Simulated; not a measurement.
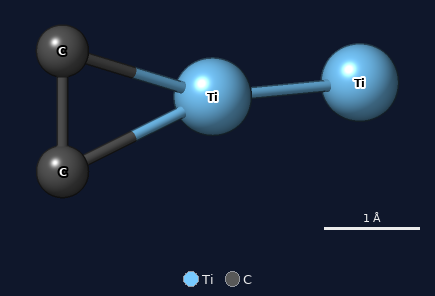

Figure 1. The structure as given in the input (ball-and-stick view, seen at a tilt). Sticks mark near contacts.

C$_{2}$Ti$_{2}$ (charge +1): single-point calculation

System: C$_{2}$Ti$_{2}$, charge +1, multiplicity 2.
Method: UKS PBE-D4/def2-TZVP.

The geometry comes from this level: PBE0-D4/def2-SVP.

## Output
```
Functional definition: PBE
  name "PBE"
  cite "Perdew, Burke & Ernzerhof, Phys. Rev. Lett. 77, 3865 (1996) doi:10.1103/PhysRevLett.77.3865"
  parent pbe
  parameter kappa = 0.804
  parameter beta = 0.06672455060314922
  exchange = pbe_x(kappa = kappa, mu = beta*pi^2/3)
  correlation = pbe_c(beta = beta)
these checks for a lower state are left out or cut short: starts
1186 factors; their error is unknown
mean field evaluation 1: about -48275.2810 eV, gradient 7.0e0 eV
mean field evaluation 2: about -48275.4840 eV, gradient 5.6e-1 eV
mean field evaluation 4: about -48275.4978 eV, gradient 1.6e-1 eV
mean field evaluation 8: about -48275.4667 eV, gradient 1.7e0 eV
mean field evaluation 16: about -48275.5012 eV, gradient 2.5e-4 eV
mean field -48275.50115701 eV, -1774.0919452101 hartree, gradient 7.5e-6 eV, S^2 0.960832; 0 other end points of the search recorded, 0 dependent functions left out
reference -48275.50120593 eV, -1774.0919470078 hartree; 28, 27 occupied and 124, 125 virtual orbitals, 1186 factors
Total energy: -48275.60911189 eV, -1774.0959124790 hartree
Checks for a lower state left out: starts
```

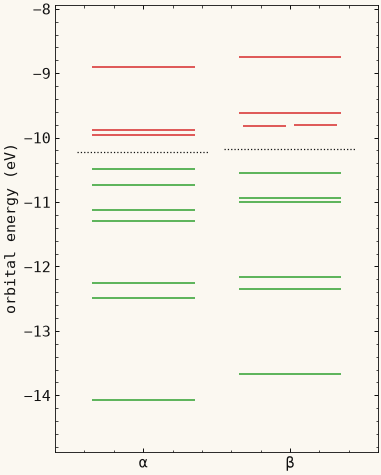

Figure 2. Orbital energies near the frontier for α and β spins; the dotted line parts filled from empty levels, and levels within 0.02 eV of each other stand side by side. α: highest filled −10.49 eV, lowest empty −9.96 eV, 0.53 eV apart; β: highest filled −10.55 eV, lowest empty −9.81 eV, 0.74 eV apart.

The run was set up as follows.

## Input
```yaml
crystal:
  periodic: [false, false, false]
  atoms:
    - {symbol: Ti, position_ang: [-0.816691, -0.563588, -2.149448]}
    - {symbol: Ti, position_ang: [-0.168810, -0.116792, -0.443590]}
    - {symbol: C, position_ang: [0.208714, -0.179714, 1.541267]}
    - {symbol: C, position_ang: [0.776778, 0.860104, 1.051781]}
basis:
  gaussian: {orbitals: def2-TZVP, initial_orbitals: start.molden}
total_charge: 1
magnetization: {spin_polarized: true, initial_magnetization: 1}
hamiltonian: {xc: pbe, dispersion: d4}
scf: {omitted_lower_state_checks: [starts]}
output: {orbitals: {seedname: orbitals}}
```

Run as:
```bash
dft run in.yaml --threads 4 --pin off --events-out ev --progress --plain --max-ram 3916MiB
```

## Results in brief

| quantity | value |
| --- | --- |
| outcome | converged |
| total energy | −48275.6091 eV |
| mean-field energy | −48275.5012 eV |
| dispersion energy | −0.1079 eV |
| ⟨S²⟩ | 0.961 |
| SCF solution under orbital rotations | stable |
| HOMO (either spin) | −10.49 eV |
| LUMO (either spin) | −9.96 eV |
| hardware | 4 threads of Intel Xeon, 15 GiB of memory available, shared host |
| wall time | 6 s (CPU time 22 s) |
| peak memory | 0.4 GiB |

⟨S²⟩ is 0.96 against 0.75 for a pure state: the solution is spin-contaminated.
